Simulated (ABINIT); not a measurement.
# A GW chain in ABINIT: Be3N2 (P6_3/mmc)

Wanted: ground state, empty states, screening and self-energy for Be3N2 (P6_3/mmc).

Program: ABINIT 10.8.3. Level of theory: LDA and many-body steps on it, plane waves. Results are calculated unless marked as measured.

**1. Starting point**

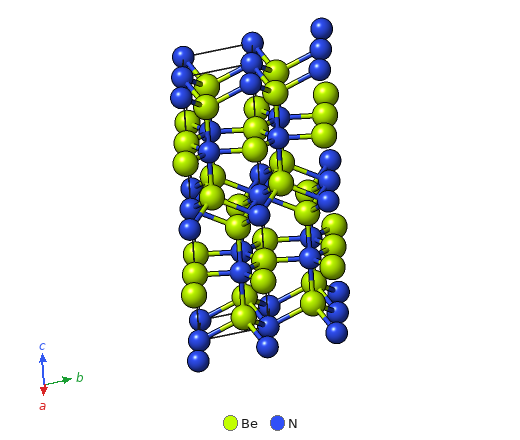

The cell as given, slightly off an axis (beryllium green, nitrogen blue). 2×2×1 cells are drawn. Bonds to atoms that aren't drawn are left out. Some periodic images of atoms are drawn too.

The cell and positions are those that the Materials Project relaxed with its own functionals (PBE, PBE+U or r2SCAN), kept fixed.

**2. Ground state**

This step: ABINIT 10.8.3; DFT, LDA, plane waves, norm-conserving pseudopotentials.

The ground-state density comes first.

File run.abi:

```
acell 3*1.0 Angstrom
rprim 
  2.841679226310 0.000000000023 0.000000000000
  -1.420839613175 2.460966399380 0.000000000000
  0.000000000000 0.000000000000 9.746841010000
ntypat 2
znucl 4 7
natom 10
typat 1 1 1 1 1 1 2 2 2 2
xred 
  0.333333333333 0.666666666667 0.078485970000
  0.666666666667 0.333333333333 0.578485970000
  0.666666666667 0.333333333333 0.921514030000
  0.333333333333 0.666666666667 0.421514030000
  0.000000000000 0.000000000000 0.250000000000
  0.000000000000 0.000000000000 0.750000000000
  0.000000000000 0.000000000000 0.000000000000
  0.000000000000 0.000000000000 0.500000000000
  0.333333333333 0.666666666667 0.250000000000
  0.666666666667 0.333333333333 0.750000000000
pp_dirpath "pseudos"
pseudos "Be.upf, N.upf"
ecut 38
ngkpt 9 9 2
nshiftk 1
shiftk 0 0 0
kptopt 1
chksymbreak 0
nband 31
occopt 1
tolvrs 1e-10
nstep 60
prtwf 0
optforces 0
optstress 0
indata_prefix "in"
outdata_prefix "out"
tmpdata_prefix "tmp"
```

Run with:

```
$ OMP_NUM_THREADS=1 mpirun -n 8 abinit run.abi > log
```

Numbers of over 12 decimals in the logs are rounded to 6 here.

The program printed:

```text
.Version 10.8.3 of ABINIT. v10.8.2 released Aug 2026.

 Symmetries : space group P6_3/m m c (#194); Bravais hP (primitive hexag.)
================================================================================
 Values of the parameters that define the memory need of the present run
     intxc =       0    ionmov =       0      iscf =       7    lmnmax =       4
     lnmax =       4     mgfft =     108  mpssoang =       2    mqgrid =    5112
     natom =      10  nloc_mem =       1    nspden =       1   nspinor =       1
    nsppol =       1      nsym =      24    n1xccc =    2501    ntypat =       2
    occopt =       1   xclevel =       1
-    mband =          31        mffmem =           1         mkmem =           3
       mpw =        5187          nfft =       97200          nkpt =          24
================================================================================
  Rough estimation (10% accuracy) of disk space for files :
================================================================================

--------------------------------------------------------------------------------
------------- Echo of variables that govern the present computation ------------
--------------------------------------------------------------------------------
 -outvars: echo values of preprocessed input variables --------
            acell      1.8897261259E+00  1.8897261259E+00  1.8897261259E+00 Bohr

      chksymbreak           0
             ecut      3.80000000E+01 Hartree
-          fftalg         312

              ixc       -1012
              kpt      0.00000000E+00  0.00000000E+00  0.00000000E+00
                       1.11111111E-01  0.00000000E+00  0.00000000E+00
                       2.22222222E-01  0.00000000E+00  0.00000000E+00
                       3.33333333E-01  0.00000000E+00  0.00000000E+00
                       4.44444444E-01  0.00000000E+00  0.00000000E+00
                       1.11111111E-01  1.11111111E-01  0.00000000E+00
                       2.22222222E-01  1.11111111E-01  0.00000000E+00
                       3.33333333E-01  1.11111111E-01  0.00000000E+00
                       4.44444444E-01  1.11111111E-01  0.00000000E+00
   [... 13 further rows ...]
                       3.33333333E-01  2.22222222E-01  5.00000000E-01
                       3.33333333E-01  3.33333333E-01  5.00000000E-01
         kptrlatt        9    0    0      0    9    0      0    0    2
          kptrlen      3.68377202E+01
P           mkmem           3
            natom          10
            nband          31
            ngfft          30      30     108
             nkpt          24
            nstep          60
             nsym          24
           ntypat           2
              occ      2.000000  2.000000  2.000000  2.000000  2.000000  2.000000
                       2.000000  2.000000  2.000000  2.000000  2.000000  2.000000
                       2.000000  2.000000  2.000000  2.000000  2.000000  2.000000
                       2.000000  2.000000  2.000000  2.000000  0.000000  0.000000
                       0.000000  0.000000  0.000000  0.000000  0.000000  0.000000
                       0.000000
        optforces           0
        optstress           0
            prtwf           0
            rprim      2.8416792263E+00  2.3000000000E-11  0.0000000000E+00
[...]
spgroup         194

           tolvrs      1.00000000E-10

             xred      3.3333333333E-01  6.6666666667E-01  7.8485970000E-02
[...]
znucl        4.00000    7.00000

================================================================================

 chkinp: Checking input parameters for consistency.

================================================================================
== DATASET  1 ==================================================================
-   mpi_nproc: 8, omp_nthreads: 1 (-1 if OMP is not activated)

--- !DatasetInfo
iteration_state: {dtset: 1, }
dimensions: {natom: 10, nkpt: 24, mband: 31, nsppol: 1, nspinor: 1, nspden: 1, mpw: 5187, }
cutoff_energies: {ecut:  38.0, pawecutdg:  -1.0, }
electrons: {nelect:   4.40000000E+01, charge:   0.00000000E+00, occopt:   1.00000000E+00, tsmear:   1.00000000E-02, }

 Real(R)+Recip(G) space primitive vectors, cartesian coordinates (Bohr,Bohr^-1):
 R(1)=  5.3699955  0.0000000  0.0000000  G(1)=  0.1862199  0.1075141  0.0000000
 R(2)= -2.6849977  4.6505525  0.0000000  G(2)=  0.0000000  0.2150282  0.0000000
 R(3)=  0.0000000  0.0000000 18.4188601  G(3)=  0.0000000  0.0000000  0.0542922
 Unit cell volume ucvol=  4.5998241E+02 bohr^3
 Angles (23,13,12)=  9.00000000E+01  9.00000000E+01  1.20000000E+02 degrees

 getcut: wavevector=  0.0000  0.0000  0.0000  ngfft=  30  30 108
         ecut(hartree)=     38.000   => boxcut(ratio)=   2.01471

--- Pseudopotential description ------------------------------------------------
- Be Generated using ONCVPSP code by D. R. Hamann
-  4.00000   4.00000  180309                  znucl, zion, pspdat
12 -1012 1 -1 1358                            pspcod,pspxc,lmax,lloc,mmax
     nproj     2     2
  pspatm : epsatm=    2.74190561
         --- l  ekb(1:nproj) -->
[...]
pspatm: atomic psp has been read  and splines computed

- N Generated using ONCVPSP code by D. R. Hamann
-  7.00000   5.00000  180309                  znucl, zion, pspdat
12 -1012 1 -1 1058                            pspcod,pspxc,lmax,lloc,mmax
     nproj     2     2
  pspatm : epsatm=    5.30777321
         --- l  ekb(1:nproj) -->
[...]
pspatm: atomic psp has been read  and splines computed

   1.65803117E+03                                ecore*ucvol(ha*bohr**3)
--------------------------------------------------------------------------------

_setup2: Arith. and geom. avg. npw (full set) are    5146.821    5146.774

================================================================================

--- !BeginCycle
iteration_state: {dtset: 1, }
solver: {iscf: 7, nstep: 60, nline: 4, wfoptalg: 0, }
tolerances: {tolvrs: 1.00E-10, }

     iter   Etot(hartree)      deltaE(h)  residm     vres2
 ETOT  1  -124.40303973608    -1.244E+02 9.282E-02 1.196E+03
 ETOT  2  -124.60055247077    -1.975E-01 1.481E-02 7.676E+02
 ETOT  3  -124.87354325498    -2.730E-01 6.416E-02 5.441E+00
 ETOT  4  -124.87459789533    -1.055E-03 6.505E-03 2.117E+00
 ETOT  5  -124.87489264233    -2.947E-04 3.749E-03 6.752E-02
 ETOT  6  -124.87489818663    -5.544E-06 4.959E-03 6.582E-03
 ETOT  7  -124.87489854560    -3.590E-07 1.640E-03 7.846E-05
 ETOT  8  -124.87489855778    -1.217E-08 1.179E-03 9.643E-07
 ETOT  9  -124.87489855801    -2.317E-10 1.382E-03 8.253E-09
 ETOT 10  -124.87489855801    -3.666E-12 7.544E-04 1.468E-11

 At SCF step   10       vres2   =  1.47E-11 < tolvrs=  1.00E-10 =>converged.

--- !ResultsGS
iteration_state: {dtset: 1, }
comment   : Summary of ground state results
lattice_vectors:
- [  5.3699955,   0.0000000,   0.0000000, ]
- [ -2.6849977,   4.6505525,   0.0000000, ]
- [  0.0000000,   0.0000000,  18.4188601, ]
lattice_lengths: [   5.37000,    5.37000,   18.41886, ]
lattice_angles: [ 90.000,  90.000, 120.000, ] # degrees, (23, 13, 12)
lattice_volume:   4.5998241E+02
convergence: {deltae: -3.666E-12, res2:  1.468E-11, residm:  7.544E-04, diffor:  0.000E+00, }
etotal    :  -1.24874899E+02
entropy   :   0.00000000E+00
fermie    :   2.16753995E-01
cartesian_stress_tensor: null
pressure_GPa: null
xred      :
- [  3.3333E-01,   6.6667E-01,   7.8486E-02, Be]
- [  6.6667E-01,   3.3333E-01,   5.7849E-01, Be]
- [  6.6667E-01,   3.3333E-01,   9.2151E-01, Be]
- [  3.3333E-01,   6.6667E-01,   4.2151E-01, Be]
- [  0.0000E+00,   0.0000E+00,   2.5000E-01, Be]
- [  0.0000E+00,   0.0000E+00,   7.5000E-01, Be]
- [  0.0000E+00,   0.0000E+00,  -1.3878E-17,  N]
- [  0.0000E+00,   0.0000E+00,   5.0000E-01,  N]
- [  3.3333E-01,   6.6667E-01,   2.5000E-01,  N]
- [  6.6667E-01,   3.3333E-01,   7.5000E-01,  N]
cartesian_forces: null
force_length_stats: {min: null, max: null, mean: null, }

 Integrated electronic density in atomic spheres:
 ------------------------------------------------
 Atom  Sphere_radius  Integrated_density
[...]
================================================================================

 ----iterations are completed or convergence reached----

 Mean square residual over all n,k,spin=   20.688E-07; max=  75.440E-05
 reduced coordinates (array xred) for   10 atoms
[...]
0.000000000000      0.000000000000      0.750000000000
       0.000000000000      0.000000000000     -0.000000000000
       0.000000000000      0.000000000000      0.500000000000
       0.333333333333      0.666666666667      0.250000000000
       0.666666666667      0.333333333333      0.750000000000
 rms dE/dt=  0.0000E+00; max dE/dt=  0.0000E+00; dE/dt below (all hartree)
    1       0.000000000000      0.000000000000      0.000000000000
    2       0.000000000000      0.000000000000      0.000000000000
    3       0.000000000000      0.000000000000      0.000000000000
    4       0.000000000000      0.000000000000      0.000000000000
    5       0.000000000000      0.000000000000      0.000000000000
    6       0.000000000000      0.000000000000      0.000000000000
    7       0.000000000000      0.000000000000      0.000000000000
    8       0.000000000000      0.000000000000      0.000000000000
    9       0.000000000000      0.000000000000      0.000000000000
   10       0.000000000000      0.000000000000      0.000000000000

 cartesian coordinates (angstrom) at end:
[...]
6      0.000000     0.000000     7.310131
    7      0.000000     0.000000    -0.000000
    8      0.000000     0.000000     4.873421
    9     -1.333e-11     1.640644     2.436710
   10      1.420840     0.820322     7.310131
 length scales=  1.889726125908  1.889726125908  1.889726125908 bohr
              =  1.000000000000  1.000000000000  1.000000000000 angstroms
 prteigrs : about to open file out_EIG
 Fermi (or HOMO) energy (hartree) =   0.21675   Average Vxc (hartree)=  -0.44449
 Eigenvalues (hartree) for nkpt=  24  k points:
 kpt#   1, nband= 31, wtk=  0.00617, kpt=  0.0000  0.0000  0.0000 (reduced coord)
  -3.34661   -3.34660   -3.34613   -3.34610   -3.30087   -3.30086   -0.37683   -0.35760
  -0.33191   -0.29769   -0.06210    0.02244    0.09017    0.17315    0.17315    0.18692
   0.18692    0.19867    0.19867    0.20230    0.21675    0.21675    0.44641    0.48079
   0.50187    0.52163    0.52163    0.54633    0.54670    0.54670    0.57087
 prteigrs : prtvol=0 or 1, do not print more k-points.

--- !EnergyTerms
iteration_state     : {dtset: 1, }
comment             : Components of total free energy in Hartree
kinetic             :  8.11253119285976E+01
hartree             :  2.02731191609655E+01
xc                  : -2.64931916093450E+01
Ewald energy        : -7.39105899591382E+01
psp_core            :  3.60455344553449E+00
local_psp           : -7.50538360535581E+01
non_local_psp       : -5.44202654710667E+01
total_energy        : -1.24874898558010E+02
total_energy_eV     : -3.39801909708972E+03
band_energy         : -4.02131564464829E+01

== END DATASET(S) ==============================================================
================================================================================

 -outvars: echo values of variables after computation  --------
           etotal     -1.2487489856E+02
            nband          31
             nkpt          24
          spgroup         194
 [... the other variables as echoed above ...]

 Calculation completed.
```

Wall time 19 s (8 MPI ranks of Arm Neoverse V2, shared host); peak memory 0.68 GiB.

This step gave:

| Item | Value |
| --- | --- |
| total energy | -3398.0191 eV |
| gap | 3.452 eV |
| k of the valence top | 0, 0, 0 |
| k of the conduction bottom | 0.4444, 0, 0 |
| least direct gap | 4.739 eV |

The gap is indirect, with the least direct gap 1.29 eV higher.

[end of part 1 of 3]

[Paths, hosts, dates, memory and timing lines, banners, echoed tables and standing remarks are left out of the program output.]

[Logs are printed without paths, hosts, clocks, repeated set-up lines and the standing remarks that a program may print on its own settings, such as how far it seeks lower states.]

[Runs of the session that timed out or met a known fault of the program may be left out.]

[Hosts, paths, dates, database ids (printed as entryN), source tags and the programs' standing remarks are cut or masked in the printed files.]

[G0W0 gaps are taken among the corrected bands and points alone; a level outside them can change the order at an edge.]

[Where the unnamed code stands beside ABINIT at settings called matched, ABINIT's density can come from a denser mesh and the files from another edition; pairs whose starting gaps differed by over 0.03 eV were left out, so agreement reads better than it is.]
